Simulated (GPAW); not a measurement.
**PbI2 (P-3m1): changed settings of a GW run in GPAW**

Aim: change inputs of a GW run on PbI2 (P-3m1) and see what moves.

Calculated with GPAW 26.7.0; PBE and many-body steps on it, plane waves.

### Step 1. The starting structure

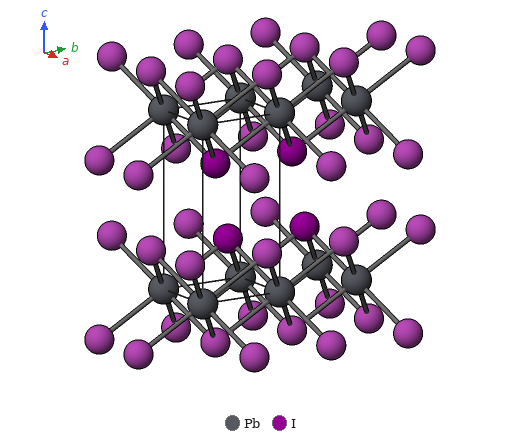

Start, viewed slightly off an axis; lead dark grey, iodine purple. 1×2×1 cells are drawn. Some periodic images of atoms are drawn too.

As a file:

```xyz
3
Lattice="4.5550 0.0000 0.0000 -2.2775 3.9447 0.0000 0.0000 0.0000 6.9770" Properties=species:S:1:pos:R:3 pbc="T T T"
Pb    0.0000    0.0000    0.0000
I     0.0000    2.6298    1.8489
I     2.2775    1.3149    5.1281
```

The cell and positions come from the Crystallography Open Database and are kept as given unless a step says otherwise. Spin-orbit coupling is left out unless a step names it.

### Step 2. Base

This step: GPAW 26.7.0; G0W0 on PBE, plane waves, PAW.

G0W0 replaces the xc potential by the self-energy, built once from these orbitals. Only a window of levels is corrected, while the sums run over the empty bands that the input names.

File run.py:

```python
import json
import numpy as np
from gpaw.mpi import world
from gpaw.response.g0w0 import G0W0

gw = G0W0('full.gpw',
    filename='gw',
    kpts=[0, 2],
    bands=(12, 16),
    ecut=60,
    nbands=132,
    integrate_gamma='WS',
    ppa=True)
gw.calculate()
res = {mode: {k: v for k, v in r.items() if k != 'sigma_eskwn'}
       for mode, r in gw.all_results.items()}

if world.rank == 0:
    with open('result.json', 'w') as f:
        json.dump(res, f, default=lambda x: x.tolist())
```

Started as:

```sh
$ mpirun -n 4 gpaw python run.py
```

Numbers of over 12 decimals in the logs are rounded to 6 here.

The log of the run:

```text
Using integrator: PointIntegrator
FrequencyGridDescriptor(from 0.000+0.000j to 0.000+27.211j eV, 2 points)
Nonperiodic BCs:  [False False False]
Using integrator: PointIntegrator
FrequencyGridDescriptor(from 0.000+0.000j to 0.000+27.211j eV, 2 points)
Nonperiodic BCs:  [False False False]
  ___  _ _ _
 |   || | | |
 | | || | | |
 |__ ||_____|
 |___|

BZ k-points: Symmetries present (total): 12

  [... matrices ...]
36 k-points: 3 x 3 x 4 Monkhorst-Pack grid + [0.000000,0.000000,1/8]
10 k-points in the irreducible part of the Brillouin zone
       k-points in crystal coordinates                weights
   0:     0.00000000    0.00000000    0.00000000          1/36
   1:     0.00000000    0.00000000    0.25000000          2/36
   2:     0.00000000    0.00000000    0.50000000          1/36
   3:     0.33333333    0.00000000   -0.25000000          6/36
   4:     0.33333333    0.00000000    0.00000000          6/36
   5:     0.33333333    0.00000000    0.25000000          6/36
   6:     0.33333333    0.00000000    0.50000000          6/36
   7:     0.33333333    0.33333333    0.00000000          2/36
   8:     0.33333333    0.33333333    0.25000000          4/36
   9:     0.33333333    0.33333333    0.50000000          2/36

Distributing spins, k-points and bands (1 x 2 x 4) over 4 processes
Number of blocks: 1

Quasi particle states:
k-points (IBZ indices): [0, 2]
Band range: (12, 16)
  [... matrices ...]
Computational parameters:
Plane wave cut-off: 60 eV
Number of bands: 132
Coulomb cutoff: None
Broadening: 0.1 eV

fxc modes: GW
Kernel: RPA
Using Godby-Needs plasmon-pole approximation:
  Fitting energy: i*E0, E0 = 1.000 Hartree
Summing all q:

Calculating screened Coulomb potential
No Coulomb truncation
FrequencyGridDescriptor(from 0.000+0.000j to 0.000+27.211j eV, 2 points)
Removing empty qpoint cache files...

Calculating chi0 body with:
    Ground state adapter containing:
    Number of spins: 1
    Number of kpoints: 36
    Number of irreducible kpoints: 10
    Number of completely occupied states: 14
    Number of partially occupied states: 14
    Occupied states memory: 4.306640625 M / cpu

    Linear response parametrization:
    q_c: [0.0, 0.0, 0.0]
    Number of frequency points: 2
    Planewave cutoff: 60.0
    Number of bands: 132
    Number of planewaves: 135
    Broadening (eta): 1e-06
    comm.size: 4
    kncomm.size: 4
    blockcomm.size: 1

    Memory estimate of potentially large arrays:
        chi0_wGG: 0.556183 M / cpu
Integrating chi0 body.

Symmetries of q_c:
    Direct symmetries (Uq -> q): 12
    Indirect symmetries (TUq -> q): 0
In total 12 allowed symmetries.

  [... matrices ...]
10 groups of equivalent kpoints. 72.222222% reduction.

Integral kind: response function
Integrating chi0 head and wings.

Symmetries of q_c:
    Direct symmetries (Uq -> q): 12
    Indirect symmetries (TUq -> q): 0
In total 12 allowed symmetries.

  [... matrices ...]
10 groups of equivalent kpoints. 72.222222% reduction.

Integral kind: response function wings

Calculating chi0 body with:
    Ground state adapter containing:
    Number of spins: 1
    Number of kpoints: 36
    Number of irreducible kpoints: 10
    Number of completely occupied states: 14
    Number of partially occupied states: 14
    Occupied states memory: 4.306640625 M / cpu

[... the further q-points ...]

Results:
f:      Occupation numbers
eps:     KS-eigenvalues [eV]
vxc:     KS vxc [eV]
exx:     Exact exchange [eV]
sigma:   Self-energies [eV]
dsigma:  Self-energy derivatives
Z:       Renormalization factors
qp:      QP-energies [eV]

k-point 0 (0): (0.000, 0.000, 0.000)                GW
band       f     eps     vxc     exx   sigma  dsigma       Z      qp
                                                                   GW
  12   1.000   1.761 -14.513 -17.400   2.168  -0.268   0.789   1.194
  13   1.000   1.986 -14.620 -17.270   2.070  -0.268   0.788   1.529
  14   0.000   5.152 -11.101  -7.428  -3.122  -0.229   0.814   5.601
  15   0.000   6.051 -12.349  -8.498  -3.114  -0.236   0.809   6.647

k-point 1 (2): (0.000, 0.000, 0.500)                GW
band       f     eps     vxc     exx   sigma  dsigma       Z      qp
                                                                   GW
  12   1.000   1.938 -14.719 -17.517   2.117  -0.266   0.790   1.401
  13   1.000   2.718 -15.313 -17.194   1.501  -0.253   0.798   2.414
  14   0.000   4.914 -10.973  -7.319  -3.124  -0.225   0.817   5.347
  15   0.000   5.860 -12.015  -8.258  -3.073  -0.233   0.811   6.415
```

Elapsed: 49 s, on 4 MPI ranks of Arm Neoverse V1, shared host; peak memory 1.7 GiB; 3.2 min of CPU time.

Numbers from this step:

| Property | Result |
| --- | --- |
| G0W0 gap on the points computed | 2.933 eV |
| least direct G0W0 gap on the computed points | 2.933 eV |
| Z at the valence top | 0.7983 |
| Z at the conduction bottom | 0.8167 |
| starting gap on the mesh | 2.196 eV |
| k of the valence top | 0, 0, 0.5 |
| k of the conduction bottom | 0, 0, 0.5 |

The gap on the mesh goes from 2.20 eV to 2.93 eV, a correction of +0.74 eV.

### Step 3. Treatment of q = 0

Changes to run.py since step 2:

```diff
@@ -9,5 +9,5 @@
     bands=(12, 16),
-    ecut=60,
-    nbands=132,
-    integrate_gamma='WS',
+    ecut=80,
+    nbands=203,
+    integrate_gamma='reciprocal',
     ppa=True)
```

Started as:

```sh
$ mpirun -n 4 gpaw python run.py
```

The log of the run:

```text
Using integrator: PointIntegrator
FrequencyGridDescriptor(from 0.000+0.000j to 0.000+27.211j eV, 2 points)
Nonperiodic BCs:  [False False False]
Using integrator: PointIntegrator
FrequencyGridDescriptor(from 0.000+0.000j to 0.000+27.211j eV, 2 points)
Nonperiodic BCs:  [False False False]
  ___  _ _ _
 |   || | | |
 | | || | | |
 |__ ||_____|
 |___|

BZ k-points: Symmetries present (total): 12

  [... matrices ...]
36 k-points: 3 x 3 x 4 Monkhorst-Pack grid + [0.000000,0.000000,1/8]
10 k-points in the irreducible part of the Brillouin zone
       k-points in crystal coordinates                weights
   0:     0.00000000    0.00000000    0.00000000          1/36
   1:     0.00000000    0.00000000    0.25000000          2/36
   2:     0.00000000    0.00000000    0.50000000          1/36
[...]
8:     0.33333333    0.33333333    0.25000000          4/36
   9:     0.33333333    0.33333333    0.50000000          2/36

Distributing spins, k-points and bands (1 x 2 x 4) over 4 processes
Number of blocks: 1

Quasi particle states:
k-points (IBZ indices): [0, 2]
Band range: (12, 16)
  [... matrices ...]
Computational parameters:
Plane wave cut-off: 80 eV
Number of bands: 203
Coulomb cutoff: None
Broadening: 0.1 eV

fxc modes: GW
Kernel: RPA
Using Godby-Needs plasmon-pole approximation:
  Fitting energy: i*E0, E0 = 1.000 Hartree
Summing all q:

Calculating screened Coulomb potential
No Coulomb truncation
FrequencyGridDescriptor(from 0.000+0.000j to 0.000+27.211j eV, 2 points)
Removing empty qpoint cache files...

Calculating chi0 body with:
    Ground state adapter containing:
    Number of spins: 1
    Number of kpoints: 36
    Number of irreducible kpoints: 10
    Number of completely occupied states: 14
    Number of partially occupied states: 14
[...]
q_c: [0.0, 0.0, 0.0]
    Number of frequency points: 2
    Planewave cutoff: 80.0
    Number of bands: 203
    Number of planewaves: 197
    Broadening (eta): 1e-06
    comm.size: 4
    kncomm.size: 4
    blockcomm.size: 1

    Memory estimate of potentially large arrays:
        chi0_wGG: 1.184357 M / cpu
Integrating chi0 body.

Symmetries of q_c:
    Direct symmetries (Uq -> q): 12
    Indirect symmetries (TUq -> q): 0
In total 12 allowed symmetries.

  [... matrices ...]
10 groups of equivalent kpoints. 72.222222% reduction.

Integral kind: response function
Integrating chi0 head and wings.

Symmetries of q_c:
    Direct symmetries (Uq -> q): 12
    Indirect symmetries (TUq -> q): 0
In total 12 allowed symmetries.

  [... matrices ...]
10 groups of equivalent kpoints. 72.222222% reduction.

Integral kind: response function wings

Calculating chi0 body with:
    Ground state adapter containing:
    Number of spins: 1
    Number of kpoints: 36
    Number of irreducible kpoints: 10
    Number of completely occupied states: 14
    Number of partially occupied states: 14
    Occupied states memory: 4.306640625 M / cpu

[... the further q-points ...]

Results:
f:      Occupation numbers
eps:     KS-eigenvalues [eV]
vxc:     KS vxc [eV]
exx:     Exact exchange [eV]
sigma:   Self-energies [eV]
dsigma:  Self-energy derivatives
Z:       Renormalization factors
qp:      QP-energies [eV]

k-point 0 (0): (0.000, 0.000, 0.000)                GW
band       f     eps     vxc     exx   sigma  dsigma       Z      qp
                                                                   GW
  12   1.000   1.761 -14.513 -17.400   1.958  -0.269   0.788   1.029
  13   1.000   1.986 -14.620 -17.270   1.841  -0.270   0.787   1.349
  14   0.000   5.152 -11.101  -7.428  -3.223  -0.229   0.814   5.518
[...]
k-point 1 (2): (0.000, 0.000, 0.500)                GW
band       f     eps     vxc     exx   sigma  dsigma       Z      qp
                                                                   GW
[...]
14   0.000   4.914 -10.973  -7.319  -3.225  -0.225   0.816   5.264
  15   0.000   5.860 -12.015  -8.258  -3.210  -0.233   0.811   6.304
```

It took 81 s on 4 MPI ranks; peak memory 1.8 GiB; 5.4 min of CPU time.

This step gave:

- G0W0 gap on the points computed: 3.033 eV
- least direct G0W0 gap on the computed points: 3.033 eV
- Z at the valence top: 0.7974
- Z at the conduction bottom: 0.8164
- starting gap on the mesh: 2.196 eV
- k of the valence top: 0, 0, 0.5
- k of the conduction bottom: 0, 0, 0.5

Against G0W0 in GPAW (3×3×4 mesh, 132 bands, screening to 60 eV, Godby-Needs plasmon pole), the gap moves by +0.101 eV.

### Step 4. More bands than the file holds

Changes to run.py since step 3:

```diff
@@ -10,4 +10,4 @@
     ecut=80,
-    nbands=203,
-    integrate_gamma='reciprocal',
+    nbands=2445,
+    integrate_gamma='WS',
     ppa=True)
```

Started as:

```sh
$ mpirun -n 4 gpaw python run.py
```

The log of the run:

```text
Using integrator: PointIntegrator
FrequencyGridDescriptor(from 0.000+0.000j to 0.000+27.211j eV, 2 points)
Nonperiodic BCs:  [False False False]
Using integrator: PointIntegrator
FrequencyGridDescriptor(from 0.000+0.000j to 0.000+27.211j eV, 2 points)
Nonperiodic BCs:  [False False False]
  ___  _ _ _
 |   || | | |
 | | || | | |
 |__ ||_____|
 |___|

BZ k-points: Symmetries present (total): 12

  [... matrices ...]
36 k-points: 3 x 3 x 4 Monkhorst-Pack grid + [0.000000,0.000000,1/8]
10 k-points in the irreducible part of the Brillouin zone
       k-points in crystal coordinates                weights
   0:     0.00000000    0.00000000    0.00000000          1/36
   1:     0.00000000    0.00000000    0.25000000          2/36
   2:     0.00000000    0.00000000    0.50000000          1/36
[...]
8:     0.33333333    0.33333333    0.25000000          4/36
   9:     0.33333333    0.33333333    0.50000000          2/36

Distributing spins, k-points and bands (1 x 2 x 4) over 4 processes
Number of blocks: 1

Quasi particle states:
k-points (IBZ indices): [0, 2]
Band range: (12, 16)
  [... matrices ...]
Computational parameters:
Plane wave cut-off: 80 eV
Number of bands: 2445
Coulomb cutoff: None
Broadening: 0.1 eV

fxc modes: GW
Kernel: RPA
Using Godby-Needs plasmon-pole approximation:
  Fitting energy: i*E0, E0 = 1.000 Hartree
Summing all q:

Calculating screened Coulomb potential
No Coulomb truncation
FrequencyGridDescriptor(from 0.000+0.000j to 0.000+27.211j eV, 2 points)
Removing empty qpoint cache files...

Calculating chi0 body with:
    Ground state adapter containing:
    Number of spins: 1
    Number of kpoints: 36
    Number of irreducible kpoints: 10
    Number of completely occupied states: 14
    Number of partially occupied states: 14
    Occupied states memory: 4.306640625 M / cpu

    Linear response parametrization:
    q_c: [0.0, 0.0, 0.0]
    Number of frequency points: 2
    Planewave cutoff: 80.0
    Number of bands: 2445
    Number of planewaves: 197
    Broadening (eta): 1e-06
    comm.size: 4
    kncomm.size: 4
    blockcomm.size: 1

    Memory estimate of potentially large arrays:
        chi0_wGG: 1.184357 M / cpu
Integrating chi0 body.

Symmetries of q_c:
    Direct symmetries (Uq -> q): 12
    Indirect symmetries (TUq -> q): 0
In total 12 allowed symmetries.

  [... matrices ...]
10 groups of equivalent kpoints. 72.222222% reduction.

Integral kind: response function

--- the script ended with ---
AssertionError: Increase GS-nbands or decrease chi0-nbands!
```

Wall time 13 s (4 MPI ranks); peak memory 1 GiB.

The run stopped with an error after 13 s.

The program's words: AssertionError: Increase GS-nbands or decrease chi0-nbands!

The fault put into this input: more bands than the file holds.

### Step 5. Side by side

Times are wall times on 4 MPI ranks of Arm Neoverse V1, shared host, good to a factor of about two.

```
               run   mesh  bands  screening cutoff (eV)  DFT gap (eV)  gap on the mesh (eV)  direct (eV)  time
              base  3×3×4    132                     60         2.196                 2.933        2.933  49 s
treatment of q = 0  3×3×4    203                     80         2.196                 3.033        3.033  81 s
```

### Step 6. Summary of results

```
base               : 2.933 eV
treatment of q = 0 : 3.033 eV
known limits       : not at the basis limit; no spin-orbit coupling; coarse k mesh
```

Treatment of q = 0: +0.101 eV against base (keys changed: ecut_chi, nbands and integrate_gamma; the shift is their joint effect). Bands and cutoff are finite, so the gap is not at the basis limit. The miss can reach some tenths of an eV and take either sign; the mesh is an error of its own. These stock PAW sets were not made for GW; the filled d or f shell of I lies in the frozen core, which bears on start and correction. In the G0W0 runs levels were corrected at 2 k points alone, so a gap called «on the mesh» is the least over those, and an edge elsewhere would be missed. The 3×3×4 mesh is coarse for this cell, which bears on the long-range parts of exchange and screening. Where an edge is built on 6p states of lead, bismuth or thallium, scalar-relativistic gaps usually stand too wide, by a few tenths to over one eV. The many-body steps are scalar-relativistic: spin-orbit coupling is not in them.

[Paths, hosts, dates, memory and timing lines, banners, echoed tables and standing remarks are left out of the program output.]

[Logs are printed without paths, hosts, clocks, repeated set-up lines and the standing remarks that a program may print on its own settings, such as how far it seeks lower states.]

[Runs of the session that timed out or met a known fault of the program may be left out.]

[Hosts, paths, dates, database ids (printed as entryN), source tags and the programs' standing remarks are cut or masked in the printed files.]
